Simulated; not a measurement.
# CmAs (Fm-3m): electron–phonon coupling and resistivity, part 2 of 4

Each step names its level of theory.

So far. Step 3 (Ground state at the measured cell): Against step 2 (now smearing width 0.15 eV), the free energy moves by -0.5 meV an atom and the pressure goes from 1.02 GPa to 0.995 GPa. Step 4 (Phonons by linear response: q 2×2×2, k 4×4×4): Among the solved wavevectors the lowest mode, translations apart, is 55.2 cm⁻¹, so these are real on this k mesh.

In doubt: an open 5f shell, unless half filled, can sit in one of many states, so energies may not be the lowest and differences between runs may mislead.

## 5. Electron–phonon run: q 2×2×2, k 4×4×4, scattering 8×8×8

Level of this step: DFT PBE, scalar-relativistic, plane waves, PAW.

The cheapest meshes give a first estimate and the cost of a run.

The input, input.yaml:

```yaml
crystal:
  lattice:
    - [0.0, 2.9505, 2.9505]
    - [2.9505, 0.0, 2.9505]
    - [2.9505, 2.9505, 0.0]
  atoms:
    - { symbol: Cm, position: [0.5, 0.5, 0.5], spin: 7.37 }
    - { symbol: As, position: [0.0, 0.0, 0.0] }
kpoints:
  mp_grid: { grid: [4, 4, 4] }
hamiltonian:
  xc: pbe
scf:
  occupations: { method: gaussian, width: 0.15 }
output:
  eigenvalues: true
  populations: true
magnetization:
  spin_polarized: true
phonons:
  method: dfpt
  qmesh: [2, 2, 2]
  temperatures: { t_max: 400, t_step: 50 }
  qpath:
    path:
      - [[0.0, 0.0, 0.0], [0.5, 0.0, 0.5], [0.625, 0.25, 0.625]]
      - [[0.375, 0.375, 0.75], [0.0, 0.0, 0.0], [0.5, 0.5, 0.5], [0.5, 0.25, 0.75], [0.5, 0.0, 0.5]]
    npoints: 10
  electrical_resistivity:
    mesh: [8, 8, 8]
    temperatures: [20.0, 50.0, 77.0, 100.0, 150.0, 200.0, 300.0, 400.0]
  electron_occupations: "off"
  masses: [{ species: Cm, mass: 247.07 }]
```

The run is started by

```console
> dft run input.yaml --threads 8 --pin off --max-ram 20480MiB --backend cpu --events-out ev --progress --plain --runs-dir out
```

Numbers of over 12 decimals in the logs are rounded to 6 here.

Log:

```text
[...]
Crystal: 2 atoms, lattice volume = 51.371 Å³
Basis set: ecut = 420 eV, 965 PW (Γ), exchange–correlation on 60×60×60 points (8 copies of the dense FFT grid, shifted against one another)
Bands: 25, of which v1, the nominal top of the filled ones, is band 17 counted from 1 (16 counted from 0)
Symmetry: 48 space group operations
[...]
k-points: 8 of 64
[...]
Starting moments: Σ|m| = 7.37 μB on 1 of 2 sites
[...]
SCF 1 converged in 12 iterations: F = -21053.083485 eV  dr2 = 2.48e-9
[...]
SCF iter   6: F=-21053.083485 eV  HF=-21053.083485 eV  |F-HF|=0.00e0  |Δ(HF+E_count)|=  3.64e-12  Δρ=1.97e-8 (↑8.41e-9 ↓1.97e-8)  dr2=3.51e-13  dr2_m=4.82e-14  M=6.920 μB ∫|m|=7.137 μB  ethr=1.00e-12  ⟨swp⟩=3.9  Hψ=1385  notcnv=0
SCF 2 converged in 6 iterations: F = -21053.083485 eV  dr2 = 3.51e-13
[...]
SCF iter   3: F=-21053.083485 eV  HF=-21053.083485 eV  |F-HF|=7.28e-12  |Δ(HF+E_count)|=  3.64e-12  Δρ=5.72e-8 (↑2.49e-8 ↓5.72e-8)  dr2=9.98e-13  dr2_m=3.19e-13  M=6.920 μB ∫|m|=7.137 μB  ethr=1.00e-12  ⟨swp⟩=1.3  Hψ=875  notcnv=0
SCF 3 converged in 3 iterations: F = -21053.083485 eV  dr2 = 9.98e-13
[...]
SCF iter   6: F=-21053.083485 eV  HF=-21053.083485 eV  |F-HF|=7.28e-12  |Δ(HF+E_count)|=  3.64e-12  Δρ=1.97e-8 (↑8.37e-9 ↓1.97e-8)  dr2=3.48e-13  dr2_m=4.77e-14  M=6.920 μB ∫|m|=7.137 μB  ethr=1.00e-12  ⟨swp⟩=1.9  Hψ=964  notcnv=0
SCF 4 converged in 6 iterations: F = -21053.083485 eV  dr2 = 3.48e-13
[...]
SCF converged after 6 iterations
Magnetization: 6.9197 μB (19.9598 up, 13.0402 down)
Absolute magnetization: 7.1331 μB (∫|ρ↑−ρ↓|, with the PAW one-centre terms)
[...]
Per-site moments (μB) at R_I (Å): [(6.686397, 1.217081), (-0.102146, 1.217081)]
Free energy (F): -21053.083485 eV
[...]
Internal energy: -21053.069639 eV  (E = F + TS)
E sigma→0 (E₀):  -21053.076562 eV
Entropy (-TS):   -0.013846 eV (-6.923 meV/atom)
Fermi energy:    13.056404 eV
[...]
--- Band table (eV; the first three rows and the last of 16) ---
  k-point 0 ↑: bands = [... 13 lower, 10.1897, 10.4109, 10.4109, 10.4109, 14.1842, 14.1842, 14.1842, 14.2075, ... 4 higher]
  k-point 1 ↑: bands = [... 13 lower, 10.2342, 10.3187, 10.3187, 10.4148, 11.1426, 11.9498, 11.9498, 15.0576, ... 4 higher]
  k-point 2 ↑: bands = [... 13 lower, 10.2512, 10.3472, 10.3472, 10.4186, 10.4246, 10.7516, 10.7516, 17.0278, ... 4 higher]
  k-point 7 ↓: bands = [... 13 lower, 13.8989, 13.8989, 14.1360, 14.1360, 14.2270, 14.2782, 14.4394, 16.9886, ... 4 higher]
[...]
ASR residual: 2.393e-5 → 0.000e0 eV/Å²; symmetrization residual: 3.173e-10 eV/Å²
  ASR residual per site (eV/Å²): 2.39e-5 3.41e-6
  Γ frequencies (cm⁻¹): 0.00 0.00 0.00 96.41 96.41 96.41
--- Phonons (arbitrary-q DFPT): 3 irreducible q on the 2×2×2 mesh ---
[...]
interpolated dispersion: 62 rows × 6 modes
[...]
--- Electrical resistivity: potentials and phonons of a 2×2×2 supercell ---
  scattering by harmonic phonons alone, with no dipole-dipole term; scattering by other electrons, impurities, surfaces and spin disorder is left out, and so is spin–orbit coupling
  the resistivity is that of a variational response, whose dependence on the energy is improved iteratively
  at the Fermi level of each mesh (of a tensor a third of its trace):
           mesh   spin    states/(eV spin)  plasma energy (eV)         λ      λ_tr    ħω_log (meV)
          8×8×8     up              0.1559              1.7696    0.1931    0.1936          13.168
          8×8×8   down              0.1100              0.6875    0.0330    0.0380          10.378
          4×4×4     up              0.2176              1.6029    0.2514    0.2399          13.037
          4×4×4   down              0.0278              0.2414    0.0057    0.0059          11.066
  resistivity on the deck's mesh, µΩ·cm:
     T (K)       trace/3  mesh converged            xx            yy            zz    lowest order   relaxation time
     20.00     1.2757e-1              no     1.2757e-1     1.2757e-1     1.2757e-1       2.1758e-1         1.3238e-1
     50.00      3.0451e0              no      3.0451e0      3.0451e0      3.0451e0        3.5845e0          2.9529e0
     77.00      7.4944e0              no      7.4944e0      7.4944e0      7.4944e0        8.0801e0          7.1617e0
    100.00      1.1389e1              no      1.1389e1      1.1389e1      1.1389e1        1.2116e1          1.0838e1
    150.00      1.9686e1              no      1.9686e1      1.9686e1      1.9686e1        2.1055e1          1.8668e1
    200.00      2.7891e1              no      2.7891e1      2.7891e1      2.7891e1        2.9941e1          2.6405e1
    300.00      4.3974e1              no      4.3974e1      4.3974e1      4.3974e1        4.7576e1          4.1548e1
    400.00      6.0212e1              no      6.0212e1      6.0212e1      6.0212e1        6.5658e1          5.6811e1
  mean free path at 20 K (of a tensor a third of its trace): 8334 nm by what each carries, 6265 by the Fermi surface alone
[...]
the resistivity times a path that all electrons share, by the Fermi surface of the deck's mesh alone (a third of the trace): 7.992e-15 Ω·m²
  not converged in the mesh (λ; λ_tr; the resistivity at 20 K by 54.47 %; the resistivity at 50 K by 99.73 %; the resistivity at 77 K by 84.65 %; the resistivity at 100 K by 77.84 %; the resistivity at 150 K by 75.52 %; the resistivity at 200 K by 73.72 %; the resistivity at 300 K by 67.00 %; the resistivity at 400 K by 56.80 %): between neighbouring meshes, the two finest first, λ moves by 82.85 %, λ_tr by 84.47 % and the resistivity by up to 99.73 %; an estimate, no bound, puts it up to 5.5e-7 % above the Boltzmann equation's exact value after up to 6 iterations (at most 30 are made, fewer where the estimate is under 1.0e-6 % of each spin channel's own resistivity)
  vibrations of 8 cells: unjudged by the run; compare a larger repeat
  the changes of the potential over all sites missed a rigid shift's by 0.00 % (the site terms' by 0.00 %)
  between the force constants' wavevectors the phonons are obtained by Fourier interpolation alone: phonons.electron_occupations is off
--- Löwdin populations: 2 sites ---
  site symbol       q [e]    m [muB]
     0     Cm     17.7449     7.0893
     1     As     15.2224    -0.1773
  spilling = 0.000991 (of n_electrons = 33.000000)
```

Run time: 16 s. Hardware: 8 threads of Arm Neoverse V2, shared host; peak memory 0.9 GiB; 89 s of CPU time.

This step gave:

| Item | Value |
| --- | --- |
| resistivity at 300 K | 43.97 μΩ cm |
| resistivity times mean free path | 79.92, 79.92, 79.92 × 10⁻¹⁶ Ω m² (xx, yy, zz) |
| coupling λ by branch | 0.0103, 0.00962, 0.0199, 0.0324, 0.0276, 0.0271 (branches by rank of frequency) |
| coupling constant λ, spin up | 0.1931 |
| coupling constant λ, spin down | 0.03304 |
| log mean phonon energy ħω_log, spin up | 13.17 meV |
| log mean phonon energy ħω_log, spin down | 10.38 meV |
| density of states at the Fermi level, spin up | 0.1559 states/eV a spin and cell |
| density of states at the Fermi level, spin down | 0.11 states/eV a spin and cell |
| transport coupling constant λ_tr, spin up | 0.1936, 0.1936, 0.1936 (xx, yy, zz) |
| transport coupling constant λ_tr, spin down | 0.03797, 0.03797, 0.03797 (xx, yy, zz) |
| Drude plasma energy, spin up | 1.77, 1.77, 1.77 eV (xx, yy, zz) |
| Drude plasma energy, spin down | 0.6875, 0.6875, 0.6875 eV (xx, yy, zz) |

Phonon-limited, linearised Boltzmann equation on a 8x8x8 mesh. Table of resistivity, along x by temperature:

```csv
temperature (K),"resistivity, along x (μΩ cm)"
20,0.128
50,3.04
77,7.49
100,11.4
150,19.7
200,27.9
300,44.0
400,60.2
```

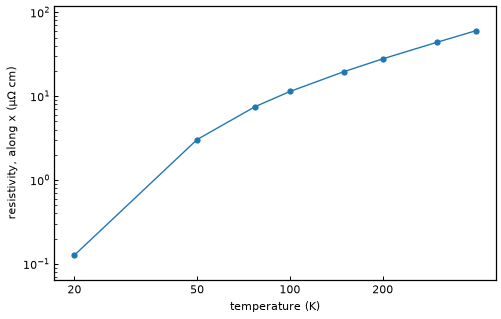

Resistivity, along x against temperature.

By its own test the run is not converged in the mesh. λ = 0.127 and 44.0 μΩ cm at 300 K. The run's own test puts 67 % between its two finest meshes on the component of the resistivity at 300 K that moves most, so it is not converged. By the run's own test λ of one spin channel moves by 83 % between its two finest scattering meshes.

## 6. Coupling and resistivity: q 2×2×2, k 6×6×6, scattering 12×12×12

The next rung changes the k mesh of the density and its response; the scattering mesh, which samples the Fermi surface.

Edit input.yaml of step 5 so:

```diff
@@ -9,3 +9,3 @@
 kpoints:
-  mp_grid: { grid: [4, 4, 4] }
+  mp_grid: { grid: [6, 6, 6] }
 hamiltonian:
@@ -29,5 +29,4 @@
   electrical_resistivity:
-    mesh: [8, 8, 8]
+    mesh: [12, 12, 12]
     temperatures: [20.0, 50.0, 77.0, 100.0, 150.0, 200.0, 300.0, 400.0]
-  electron_occupations: "off"
   masses: [{ species: Cm, mass: 247.07 }]
```

Log:

```text
[...]
Crystal: 2 atoms, lattice volume = 51.371 Å³
Basis set: ecut = 420 eV, 965 PW (Γ), exchange–correlation on 60×60×60 points (8 copies of the dense FFT grid, shifted against one another)
Bands: 25, of which v1, the nominal top of the filled ones, is band 17 counted from 1 (16 counted from 0)
Symmetry: 48 space group operations
[...]
k-points: 16 of 216
[...]
Starting moments: Σ|m| = 7.37 μB on 1 of 2 sites
[...]
SCF 1 converged in 11 iterations: F = -21053.124592 eV  dr2 = 2.26e-8
[...]
SCF iter   7: F=-21053.124592 eV  HF=-21053.124592 eV  |F-HF|=3.64e-12  |Δ(HF+E_count)|=  7.28e-12  Δρ=2.80e-8 (↑2.80e-8 ↓2.72e-8)  dr2=8.02e-13  dr2_m=1.40e-13  M=6.965 μB ∫|m|=7.144 μB  ethr=1.00e-12  ⟨swp⟩=3.5  Hψ=2718  notcnv=0
SCF 2 converged in 7 iterations: F = -21053.124592 eV  dr2 = 8.02e-13
[...]
SCF iter   3: F=-21053.124592 eV  HF=-21053.124592 eV  |F-HF|=3.64e-12  |Δ(HF+E_count)|=  7.28e-12  Δρ=6.90e-8 (↑2.84e-8 ↓6.90e-8)  dr2=1.06e-12  dr2_m=5.77e-13  M=6.965 μB ∫|m|=7.144 μB  ethr=1.00e-12  ⟨swp⟩=1.0  Hψ=1728  notcnv=0
SCF 3 converged in 3 iterations: F = -21053.124592 eV  dr2 = 1.06e-12
[...]
SCF iter   7: F=-21053.124592 eV  HF=-21053.124592 eV  |F-HF|=3.64e-12  |Δ(HF+E_count)|=  7.28e-12  Δρ=2.72e-8 (↑2.72e-8 ↓2.70e-8)  dr2=7.89e-13  dr2_m=1.33e-13  M=6.965 μB ∫|m|=7.144 μB  ethr=1.00e-12  ⟨swp⟩=1.1  Hψ=1730  notcnv=0
SCF 4 converged in 7 iterations: F = -21053.124592 eV  dr2 = 7.89e-13
[...]
SCF converged after 7 iterations
Magnetization: 6.9645 μB (19.9823 up, 13.0177 down)
Absolute magnetization: 7.1400 μB (∫|ρ↑−ρ↓|, with the PAW one-centre terms)
[...]
Per-site moments (μB) at R_I (Å): [(6.699971, 1.217081), (-0.083960, 1.217081)]
Free energy (F): -21053.124592 eV
[...]
Internal energy: -21053.119449 eV  (E = F + TS)
E sigma→0 (E₀):  -21053.122021 eV
Entropy (-TS):   -0.005142 eV (-2.571 meV/atom)
Fermi energy:    13.114050 eV
[...]
--- Band table (eV; the first three rows and the last of 32) ---
  k-point 0 ↑: bands = [... 13 lower, 10.1811, 10.4019, 10.4019, 10.4019, 14.1784, 14.1784, 14.1784, 14.2075, ... 4 higher]
  k-point 1 ↑: bands = [... 13 lower, 10.2030, 10.3524, 10.3524, 10.4039, 12.0185, 12.6601, 12.6601, 14.7663, ... 4 higher]
  k-point 2 ↑: bands = [... 13 lower, 10.2450, 10.2741, 10.2741, 10.4077, 10.6430, 11.3721, 11.3721, 15.5227, ... 4 higher]
  k-point 15 ↓: bands = [... 13 lower, 13.6749, 14.0132, 14.1163, 14.1556, 14.2049, 14.2747, 14.5185, 15.9122, ... 4 higher]
[...]
ASR residual: 3.556e-5 → 0.000e0 eV/Å²; symmetrization residual: 3.177e-8 eV/Å²
  ASR residual per site (eV/Å²): 3.56e-5 1.63e-6
  Γ frequencies (cm⁻¹): 0.00 0.00 0.00 149.36 149.36 149.36
--- Phonons (arbitrary-q DFPT): 3 irreducible q on the 2×2×2 mesh ---
[...]
q = [0.0000, 0.0000, -0.5000] (star 4, 2 solved perturbations on 68 of 216 k-point pairs; hermiticity 7.26e-14, symmetrization 2.22e-12): 75.78 75.78 119.82 148.83 148.83 174.90
[...]
interpolated dispersion: 62 rows × 6 modes
[...]
--- Electrical resistivity: potentials and phonons of a 2×2×2 supercell ---
[...]
at the Fermi level of each mesh (of a tensor a third of its trace):
[...]
12×12×12     up              0.1780              1.7971    0.1508    0.1561          14.823
       12×12×12   down              0.1237              0.8196    0.0368    0.0421          11.031
          6×6×6     up              0.2006              1.6766    0.1585    0.1636          15.158
          6×6×6   down              0.0696              0.4793    0.0151    0.0165          11.525
          3×3×3     up              1.6811              1.4586    0.7541    2.1363          13.894
          3×3×3   down              0.1651              0.6769    0.0332    0.0448          12.119
  resistivity on the deck's mesh, µΩ·cm:
[...]
20.00     1.0052e-1              no     1.0052e-1     1.0052e-1     1.0052e-1       1.6702e-1         1.1506e-1
     50.00      1.8986e0              no      1.8986e0      1.8986e0      1.8986e0        2.3528e0          1.8257e0
     77.00      5.0877e0              no      5.0877e0      5.0877e0      5.0877e0        5.6138e0          4.7788e0
    100.00      8.0639e0              no      8.0639e0      8.0639e0      8.0639e0        8.5364e0          7.5197e0
    150.00      1.4308e1              no      1.4308e1      1.4308e1      1.4308e1        1.4797e1          1.3278e1
    200.00      2.0271e1              no      2.0271e1      2.0271e1      2.0271e1        2.0984e1          1.8790e1
    300.00      3.1943e1              no      3.1943e1      3.1943e1      3.1943e1        3.3453e1          2.9596e1
    400.00      4.3484e1              no      4.3484e1      4.3484e1      4.3485e1        4.6138e1          4.0300e1
[...]
vibrations of 8 cells: unjudged by the run; compare a larger repeat
[...]
--- Löwdin populations: 2 sites ---
  site symbol       q [e]    m [muB]
     0     Cm     17.7334     7.1064
     1     As     15.2339    -0.1500
  spilling = 0.000992 (of n_electrons = 33.000000)
```

Run time: 30 s. Hardware: 8 threads; peak memory 0.9 GiB; 3.2 min of CPU time.

Numbers from this step:

```
magnetization                                     : 6.965 μB
absolute magnetization                            : 7.140 μB
site moments                                      : 6.700, -0.08396 μB
zero point energy                                 : 0.04284 eV/cell
highest frequency, solved or plainly interpolated : 174.9 cm⁻¹
Debye temperature (second moment)                 : 228 K
resistivity at 300 K                              : 31.94 μΩ cm
resistivity times mean free path                  : 71.17, 71.17, 71.17 × 10⁻¹⁶ Ω m² (xx, yy, zz)
coupling λ by branch                              : 0.0099, 0.00812, 0.0166, 0.0245, 0.0222, 0.0227 (branches by rank of frequency)
coupling constant λ, spin up                      : 0.1508
coupling constant λ, spin down                    : 0.03684
log mean phonon energy ħω_log, spin up            : 14.82 meV
log mean phonon energy ħω_log, spin down          : 11.03 meV
density of states at the Fermi level, spin up     : 0.178 states/eV a spin and cell
density of states at the Fermi level, spin down   : 0.1237 states/eV a spin and cell
transport coupling constant λ_tr, spin up         : 0.1561, 0.1561, 0.1561 (xx, yy, zz)
```

Phonon-limited, linearised Boltzmann equation on a 12x12x12 mesh. Resistivity, along x against temperature:

```csv
temperature (K),"resistivity, along x (μΩ cm)"
20,0.101
50,1.90
77,5.09
100,8.06
150,14.3
200,20.3
300,31.9
400,43.5
```

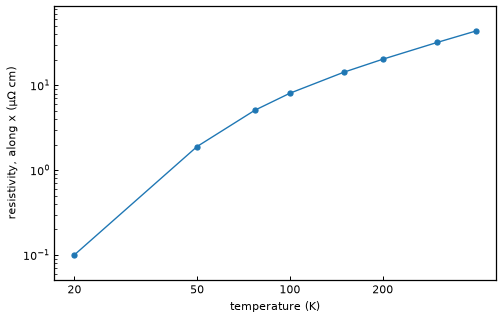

Resistivity, along x against temperature.

By its own test the run is not converged in the mesh. λ = 0.104 and 31.9 μΩ cm at 300 K, against 0.127 and 44.0 in the run with q 2×2×2, k 4×4×4, scattering 8×8×8 (-18.0 % and -27.4 %). The run's own test puts 27 % between its two finest meshes on the component of the resistivity at 300 K that moves most. By the run's own test λ of one spin channel moves by 59 % between its two finest scattering meshes.

## 7. Couplings at the supercell's wavevectors: RPBE at the same cell

Displaced supercells give the couplings at their own wavevectors under any functional, without linear response.

This step: DFT RPBE, scalar-relativistic, plane waves, PAW.

input.yaml, the sections that differ from step 6:

```yaml
kpoints:
  mp_grid: { grid: [8, 8, 8] }
hamiltonian:
  xc: rpbe
phonons:
  method: fd
  supercell: [2, 2, 2]
  temperatures: { t_max: 400, t_step: 50 }
  qpath:
    path:
      - [[0.0, 0.0, 0.0], [0.5, 0.0, 0.5], [0.625, 0.25, 0.625]]
      - [[0.375, 0.375, 0.75], [0.0, 0.0, 0.0], [0.5, 0.5, 0.5], [0.5, 0.25, 0.75], [0.5, 0.0, 0.5]]
    npoints: 10
  commensurate_couplings: { mesh: [12, 12, 12] }
  masses: [{ species: Cm, mass: 247.07 }]
# crystal, scf, output, magnetization: as in step 6
```

Log:

```text
Error: output.populations / output.dos.projected / output.hubbard with phonons.supercell: <of several cells> / phonons.qmesh / phonons.qpoints under method: fd — a phonon run's outputs are those of its first SCF, which here is of several of the deck's cells, or of the first cell that the wavevectors of phonons.qmesh and phonons.qpoints ask for, so that its bands, sites and charge need not be those of one; remove whichever of the keys named beside phonons the deck sets, and ask for the output in a deck without the phonons section
```

Run time: 0.03 s. Hardware: 8 threads; peak memory 0.031 GiB.

The program refused the input before any cycle.

The program's message: “Error: output.populations / output.dos.projected / output.hubbard with phonons.supercell: <of several cells> / phonons.qmesh / phonons.qpoints under method: fd — a phonon run's outputs are those of it …”

(Part 2 of 4 ends here.)

[Logs are printed without paths, hosts, clocks, repeated set-up lines and the standing remarks that a program may print on its own settings, such as how far it seeks lower states.]

[Hosts, paths, dates, database ids (printed as entryN), source tags and the programs' standing remarks are cut or masked in the printed files.]
